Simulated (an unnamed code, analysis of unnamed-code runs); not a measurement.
# Cs_Na in Na2MoO4 (Fd-3m), charge −1, part 2 of 2

How does the lattice of Na2MoO4 (Fd-3m) respond to Cs_Na at charge −1, and which states lie at the filling edge? The model is a cell of 56 host atoms with 1 Na taken out and 1 Cs put in.

unnamed code; plane-wave PAW DFT, PBEsol; relaxation and single points of a defect supercell at fixed charge in a uniform background.

So far: Starting point; Geometry, PBEsol.

**2. Geometry, PBEsol (continued)**

Level of this step: plane-wave PAW DFT, PBEsol; relaxation of all atoms of a defect supercell at fixed charge in a uniform background; PAW set soft_1 (unnamed code).

Relaxation path:

```csv
step,energy less that of the first step (eV),largest force component (eV/Å)
1,0.0000,4.4153
2,-3.0750,1.3902
3,-3.8797,0.2652
4,-4.0012,0.1164
5,-4.0102,0.0963
6,-4.0151,0.0130
7,-4.0151,0.0070
```

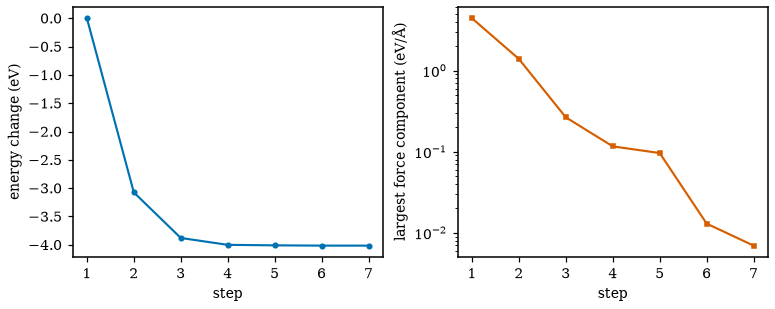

Energy and largest force along the relaxation.

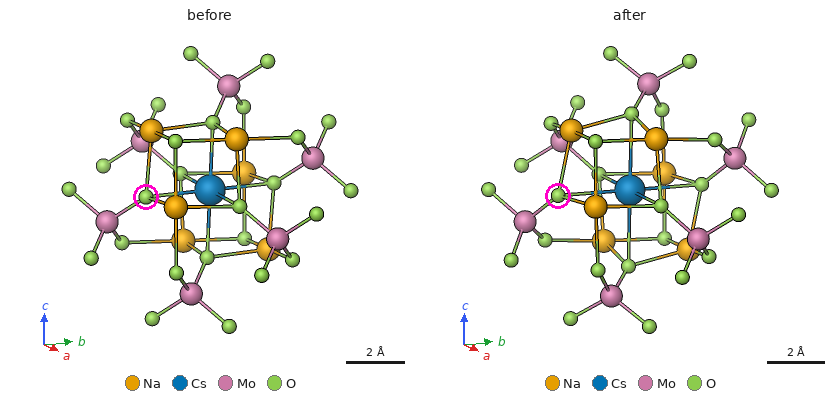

Before and after: the atoms that start within 5 Å of the centre. O25, which moves most, is ringed if it is among them.

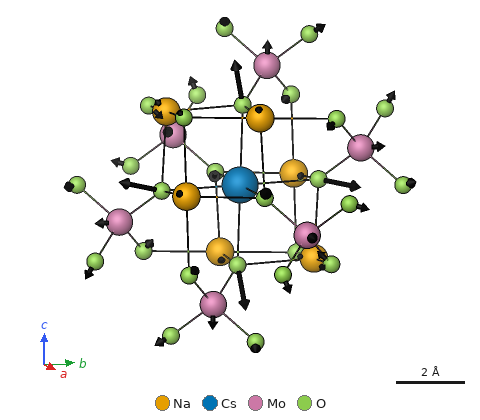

Displacements in the relaxation from the typed sites near the centre, exaggerated, the mean shift taken out; the longest in the cell stands for 0.41 Å.

The atoms that moved most (Å, from the sites as typed, ahead of the random displacement, the mean shift of all atoms taken out):

```csv
atom,dx,dy,dz,length
O25,0.095,-0.382,0.095,0.405
O34,-0.381,0.095,-0.094,0.404
O30,-0.094,0.094,-0.380,0.403
O44,0.378,-0.093,0.093,0.400
O54,0.093,-0.093,0.377,0.400
O50,-0.092,0.376,-0.092,0.398
Mo21,-0.005,-0.135,-0.005,0.135
Mo18,-0.134,-0.005,0.005,0.134
```

The largest force component ends at 0.0070 eV/Å, within the tolerance of 0.01 eV/Å. The energy fell by 4.02 eV, counted from the randomly displaced start.

Neighbours of Cs14 at the end:

```csv
atom,distance (Å)
O30,2.761
O34,2.761
O25,2.761
O50,2.763
O54,2.763
O44,2.763
Na2,3.275
Na10,3.278
Na7,3.278
Na9,3.278
Na6,3.279
Na4,3.281
```

**3. Levels and charges at this geometry**

This run also reports how far each state near the gap is spread, and the spin density at the nuclei.

Input file qm1_M1.point/input.yaml:

```yaml
crystal:
  checkpoint: "../qm1_M1.relax_smeared.run"
  host: checkpoint
total_charge: -1
basis:
  ecutwfc: 420
  xc_grid: 2
hamiltonian:
  xc: pbesol
  pseudopotentials: { kind: paw, paw: { folder: soft_1 }, xc_functional: pbe }
kpoints:
  mp_grid: { grid: [1, 1, 1] }
magnetization:
  spin_polarized: true
  initial_magnetization: 1
  spin_locking: { lock_magnetization: hard }
scf:
  occupations: { method: fermi_dirac, width: 0.01 }
  max_iter: 100
output:
  forces: true
  eigenvalues: true
  charged_corrections:
    epsilon: 2.94
    static_epsilon: 6.43
    defect_position: [0.375, 0.625, 0.875]
  eigenstates: { localisation: true }
  populations: true
  efg: {}
  band_densities: [{ bands: [v1, v1] }, { bands: [c1, c1] }]
  write_density: true
  write_potential: true
  volumetric_format: npy
  elf: true
checkpoint:
  read: "../qm1_M1.relax_smeared.run"
  write: "../qm1_M1.point.run"
  compress: false
  write_wavefunctions: false
  write_every: 100000
```

Started as:

```
$ dft run input.yaml --threads 4 --pin off --max-ram 11304MiB --backend cpu --events-out ev --progress --plain --runs-dir out
```

Numbers of over 12 decimals in the logs are rounded to 6 here.

The program printed:

```text
[...]
crystal.checkpoint: the structure is that of <dir>, a `relax` run, at its step 7: its result, under pbesol at a charge of -1 e; 56 atoms read, 0 with a starting moment; crystal.structure_sha256 for this input is
Mo, Cs: output.efg is read without spin–orbit coupling, which moves field gradients at and beside such atoms by some per cent and up to a factor of two; PAW files take it under magnetization.noncollinear and magnetization.spin_orbit
[...]
Crystal: 56 atoms, lattice volume = 750.087 Å³
Basis set: ecut = 420 eV, 14771 PW (Γ), exchange–correlation on 128×128×128 points (8 copies of the dense FFT grid, shifted against one another)
Bands: 281, of which v1, the nominal top of the filled ones, is band 225 counted from 1 (224 counted from 0)
Symmetry: 1 space group operations
[...]
k-points: 1
[...]
Stability of the state it starts from, as read at its close in the collinear treatment: not read negative (Ritz values of 1 − χ₀K, real part plus size of imaginary part, from 1.1 to 1.2, by its mixing steps under no symmetry); [...]
Starting moments: Σ|m| = 1 μB on 56 of 56 sites; this step starts from the density that it was given
[...]
SCF iter   1: F=—  HF=-84875.401129 eV  |F-HF|=—  |Δ(HF+E_count)|=         —  Δρ=7.65e-7 (↑7.65e-7 ↓7.12e-7)  dr2=3.04e-8  dr2_m=5.79e-11  M=1.000 μB ∫|m|=1.066 μB  β_m=0.30  ethr=2.14e-11  ⟨swp⟩=3.5  Hψ=1390  notcnv=0
[...]
SCF iter   2: F=-84875.401129 eV  HF=-84875.401129 eV  |F-HF|=1.14e-9  |Δ(HF+E_count)|=   4.80e-9  Δρ=2.73e-7 (↑2.73e-7 ↓2.12e-7)  dr2=1.67e-9  dr2_m=4.53e-11  M=1.000 μB ∫|m|=1.066 μB  ethr=6.76e-12  ⟨swp⟩=6.0  Hψ=2381  notcnv=0
SCF 1 converged in 2 iterations: F = -84875.401129 eV  dr2 = 1.67e-9
[...]
SCF converged after 2 iterations
[...]
Magnetization: 1.0000 μB (225.0000 up, 224.0000 down)
Absolute magnetization: 1.0721 μB (∫|ρ↑−ρ↓|, with the PAW one-centre terms)
[...]
Per-site moments (μB) at R_I (Å): [(0.00146713, 0.981914), (0.000293908, 0.943382), (0.00147029, 0.982028), [... 53 left out ...]
Free energy (F): -84875.401129 eV
[...]
Internal energy: -84875.400993 eV  (E = F + TS)
E sigma→0 (E₀):  -84875.401061 eV
Entropy (-TS):   -0.000136 eV (-0.002 meV/atom)
Fermi energy:    8.888896 (↑ 8.890464, ↓ 6.830785) eV
[...]
--- Forces (eV/Å), atoms counted from 1 ---
  atom   1  Na     0.00085881    -0.00052391    -0.00090633
  atom   2  Na    -0.00107720    -0.00030075    -0.00138832
  [... 1 atom left out ...]
  atom   4  Na    -0.00054493     0.00089713    -0.00023975
  [... 2 atoms left out ...]
  atom   7  Na    -0.00033884     0.00002893    -0.00055303
  [... 1 atom left out ...]
  atom   9  Na    -0.00124680     0.00093164    -0.00066195
  [... 4 atoms left out ...]
  atom  14  Cs     0.00436403    -0.00201964     0.00630506
  [... 10 atoms left out ...]
  atom  25  O      0.00176095     0.00158271     0.00245056
  [... 4 atoms left out ...]
  atom  30  O     -0.00248121     0.00156300    -0.00171297
  [... 3 atoms left out ...]
  atom  34  O     -0.00085469     0.00137729    -0.00180496
  [... 9 atoms left out ...]
  atom  44  O     -0.00023881    -0.00208630     0.00197529
  [... 5 atoms left out ...]
  atom  50  O     -0.00350780     0.00104834    -0.00249957
  [... 3 atoms left out ...]
  atom  54  O      0.00163661    -0.00182175     0.00053114
  [... 2 atoms left out ...]
  max |Σ_I F_I| component: 4.59e-5 eV/Å
--- PAW observables at the nuclei: V_zz in 10²¹ V/m², potentials from the cell's mean, atoms counted from 1 ---
  [... 6 lines on atoms farther from the defect left out ...]
  atom   4  Na V_zz =    +1.336274   η = 0.5180   by run symmetry: allowed
            electrostatic potential = -979.418633 V   contact ρ = 5895.296680 e/Å³   contact ρ_s (e/Å³): all electrons +0.023082, valence +0.022260
  [... 4 lines on atoms farther from the defect left out ...]
  atom   7  Na V_zz =    +1.338238   η = 0.5191   by run symmetry: allowed
[...]
atom   9  Na V_zz =    +1.337601   η = 0.5195   by run symmetry: allowed
[...]
atom  14  Cs V_zz =   +12.603956   η = 0.0010   by run symmetry: allowed
[...]
atom  25  O  V_zz =    +2.329920   η = 0.0392   by run symmetry: allowed
[...]
atom  30  O  V_zz =    +2.330237   η = 0.0395   by run symmetry: allowed
[...]
atom  34  O  V_zz =    +2.330410   η = 0.0382   by run symmetry: allowed
[...]
atom  44  O  V_zz =    +2.325768   η = 0.0318   by run symmetry: allowed
[...]
atom  50  O  V_zz =    +2.323246   η = 0.0312   by run symmetry: allowed
[...]
atom  54  O  V_zz =    +2.325487   η = 0.0322   by run symmetry: allowed
[...]
--- Charged-cell corrections in eV (Makov–Payne, q = -1.000 e, ε = 2.940 of the electrons, 6.430 with the ions) ---
[...]
E_corr1          = +0.764731  (monopole, q²α_M/2εL)
  F Makov-Payne    = n/a  (the rows are of the electrons' constant alone; dft place-levels tells what screens the charge)
[...]
--- Band table (eV) ---
[...]
--- Löwdin populations: 56 sites ---
  site symbol       q [e]    m [muB]
     0     Na      8.2683     0.0087
     1     Na      8.2820     0.0005
  [... 1 atom left out ...]
     3     Na      8.2820     0.0006
  [... 2 atoms left out ...]
     6     Na      8.2820     0.0005
  [... 1 atom left out ...]
     8     Na      8.2820     0.0006
  [... 4 atoms left out ...]
    13     Cs      8.0667     0.0037
  [... 10 atoms left out ...]
    24      O      6.7086     0.0091
  [... 4 atoms left out ...]
    29      O      6.7088     0.0092
  [... 3 atoms left out ...]
    33      O      6.7088     0.0091
  [... 9 atoms left out ...]
    43      O      6.7085     0.0090
  [... 5 atoms left out ...]
    49      O      6.7084     0.0089
  [... 3 atoms left out ...]
    53      O      6.7084     0.0089
  [... 2 atoms left out ...]
  spilling = 0.004904 (of n_electrons = 449.000000)
--- Band densities, each state counted as filled ---
  window                                       electrons  max residual (eV)  cut levels
  bands: [v1, v1]                    1.000000 + 1.000000             2.0e-5           0
  bands: [c1, c1]                    1.000000 + 1.000000             2.9e-5           2
```

Wall time 16 s (4 threads of Arm Neoverse V1, shared host); peak memory 1.3 GiB.

States next to the filling edge at the first k-point, on the run's own zero (eigenstates.tsv). The participation number counts the atoms that a state is spread over, of 56; bands count from 0.

```csv
spin,band,energy (eV),occupation,participation,largest share on,share
down,218,4.562,1.00,23.7,O45,0.07
down,219,4.562,1.00,23.7,O39,0.07
down,220,4.570,1.00,19.7,O28,0.06
down,221,4.647,1.00,22.0,O25,0.07
down,222,4.683,1.00,14.6,O25,0.14
down,223,4.683,1.00,14.5,O34,0.15
down,224,8.973,0.00,20.2,Mo19,0.08
down,225,9.002,0.00,7.2,Mo17,0.25
down,226,9.002,0.00,7.2,Mo17,0.25
down,227,9.057,0.00,10.1,Mo23,0.20
down,228,9.058,0.00,10.2,Mo17,0.20
up,219,4.550,1.00,23.6,O39,0.07
up,220,4.551,1.00,20.2,O28,0.07
up,221,4.625,1.00,22.7,O25,0.07
up,222,4.660,1.00,14.9,O25,0.14
up,223,4.660,1.00,14.8,O34,0.15
up,224,8.819,1.00,20.1,Mo18,0.08
up,225,8.969,0.00,10.2,Mo17,0.20
up,226,8.969,0.00,10.2,Mo17,0.20
up,227,9.018,0.00,16.9,Mo23,0.14
up,228,9.018,0.00,16.9,Mo23,0.14
up,229,9.078,0.00,14.3,Mo20,0.13
```

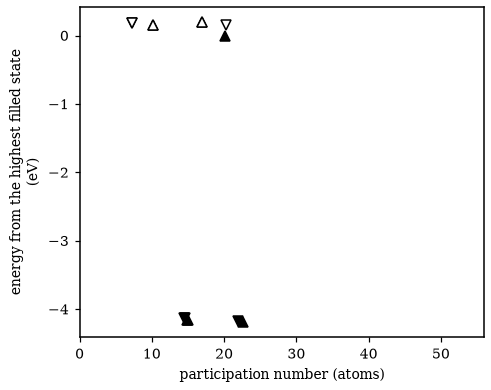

States next to the filling edge at the first k-point: energy against spread. Filled marks are occupied, open marks empty; triangles up and down are the spins.

Under PBEsol at the zone centre alone, the highest filled state is spin up, spread over 20 of 56 atoms, and the lowest empty one, 0.15 eV above it, is spin up, spread over 10 of 56 atoms.

Valence electrons by atom (Löwdin), nearest atoms first, with the excess over far atoms of the same element, which can also hold differences between inequivalent host sites (the log counts sites from 0):

```csv
atom,distance from the centre (Å),electrons,excess
Cs14,0.01,8.067,-
O54,2.76,6.708,-0.007
O44,2.76,6.708,-0.007
O50,2.76,6.708,-0.007
O25,2.77,6.709,-0.007
O30,2.77,6.709,-0.007
O34,2.77,6.709,-0.007
Na4,3.27,8.282,0.011
```

The largest moments in the atoms' spheres: Mo18 0.06, Mo20 0.06, Mo21 0.06, Mo24 0.06, Mo22 0.06, Mo19 0.06 μB.

Contact couplings A = (2/3) μ0 ge μB gN μN ρs / (2S h), for each element's most abundant magnetic isotope:

```csv
atom,isotope,distance from the centre (Å),contact spin density (e/Å³),A (MHz)
Cs14,133Cs,0.01,0.759,66.4
Na11,23Na,5.53,0.0989,17.3
Na5,23Na,5.54,0.0987,17.3
Na3,23Na,5.54,0.0984,17.2
Na1,23Na,5.54,0.0982,17.2
Na8,23Na,5.53,0.0979,17.2
Na12,23Na,5.53,0.0979,17.2
Na16,23Na,6.42,0.0541,9.5
Na15,23Na,6.42,0.0541,9.5
Na13,23Na,6.42,0.0540,9.5
```

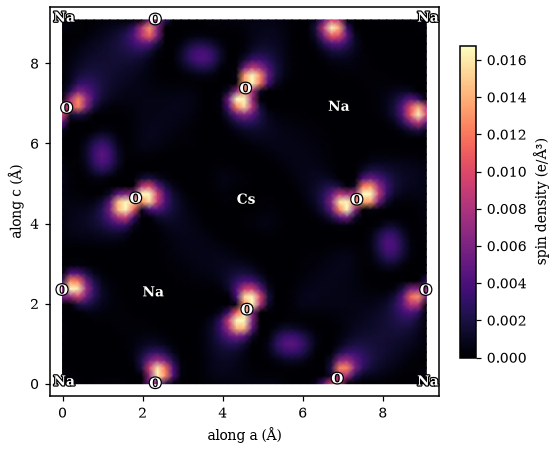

Spin density in the ac plane at fractional y = 0.625, through the centre, with atoms of Na and Cs and O within 0.45 Å of it.

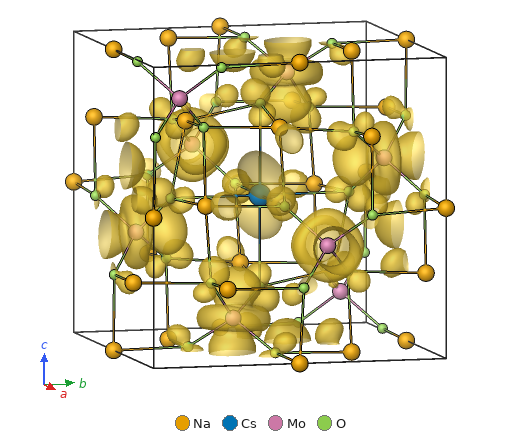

Surface of spin density = 0.0041 e/Å³, which holds about 70 % of the integral of its size.

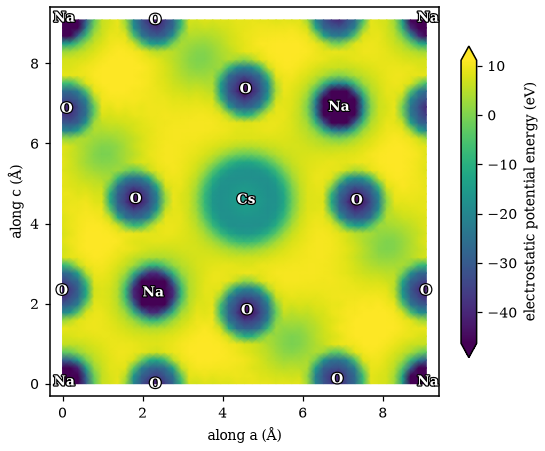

Electrostatic potential energy in the ac plane at fractional y = 0.625, through the centre, with atoms of Na and Cs and O within 0.45 Å of it. With pseudopotentials it is smooth inside the atoms' cores, unlike the true potential.

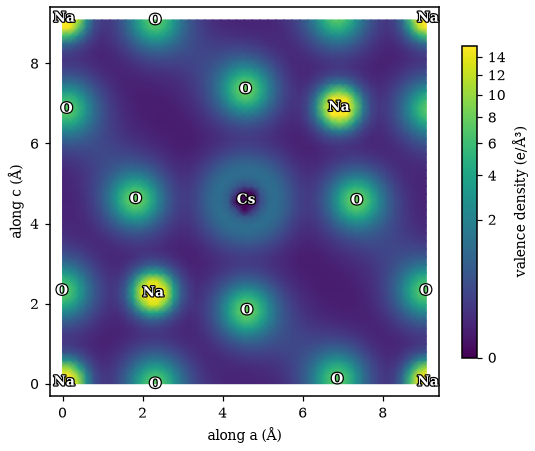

Valence density in the ac plane at fractional y = 0.625, through the centre, with atoms of Na and Cs and O within 0.45 Å of it. It is the smooth field of the valence electrons, not physical close to the nuclei. The colour scale is stretched toward low values.

From the caveats of place-levels on the PBEsol run of this state at the zone centre alone, each cut to its opening words:

- charge −1 (1 μB): it parts from the run at its places by a charge that spreads by about 2.8 Å along one vector (1.6 Å or more is wide), by its potential at epsilon 2.94, taken [...]
- charge −1 (1 μB): its only k-point is the zone centre, where a defect's energies can be off by tenths of an eV or more
- charge −1 (1 μB): a band-filling correction moves a carrier to the host's band edge, which changes its energy by -0.053 eV
- charge −1 (1 μB): its alignment with the host at atomic sites is doubtful: the mean over the far sites moves by -0.0597 eV from their farther parts to their nearer, more than [...]
- charge −1 (1 μB): flagged: stability check not made

**4. Summary of results**

| Quantity | Value |
| --- | --- |
| charge | −1 |
| total moment | 1.00 μB, locked in the input |
| energy gained in the first finished relaxation of this state as set up | 4.02 eV, from the randomly displaced start |
| largest displacement from the ideal sites | 0.41 Å |
| neighbours of Cs14 | O 2.76, O 2.76, O 2.76, O 2.76, O 2.76, O 2.76 Å |
| move of Cs14 off its site | 0.01 Å |
| highest filled state at the first k-point | spin up, spread over 20 of 56 atoms |
| lowest empty state at the first k-point | 0.15 eV above it, spin up, spread over 10 of 56 atoms |

At charge −1 the cell relaxes by 4.02 eV from its start (a figure that depends in part on that start) in its first finished relaxation; after the last one (PBEsol) atoms stand up to 0.41 Å from the ideal sites; at the first k-point the highest filled state is spread over 20 of 56 atoms and the lowest empty one lies 0.15 eV above it. place-levels (PBEsol) holds charge −1 at 1 μB, and puts (0/−1) at 4.51 eV (with band filling) above the valence top, with a gap of 4.45 eV. The energy fell by 4.015 eV from the randomly displaced start; against the sites as typed, O25 ends farthest off, by 0.41 Å, once the mean shift is taken out. Against a neutral run at the same places, place-levels reads the difference in charge as wide (2.77 Å where it is widest against the cell, wide from 1.57 Å); the carrier so read can be that of either run. Under PBEsol at the zone centre alone, the place-levels run that reads this state adds a band-filling term of -0.05 eV, which it does where it finds carriers beyond a band edge of the host. Under PBEsol the spin or a carrier reads as spread out; as far as it is, those hyperfine couplings shrink as the cell grows and aren't those of a centre alone. Keep in mind: sampling at the zone centre alone can move energies of charged and open-shell states by tenths of an eV or more in cells of this size; PBEsol makes the gap too small and tends to spread out bound carriers; spin–orbit coupling, which can matter with heavy atoms, is left out.

[Logs are printed without paths, hosts, clocks, repeated set-up lines and the standing remarks that a program may print on its own settings, such as how far it seeks lower states.]

[Hosts, paths, dates, database ids (printed as entryN), source tags and the programs' standing remarks are cut or masked in the printed files.]

[A defect's name tells the site on which it was built; relaxed atoms can leave that site.]

[For some hosts the program warned that the k-mesh of the response run may be too coarse for force constants and the static dielectric constant; such warnings are not shown here.]
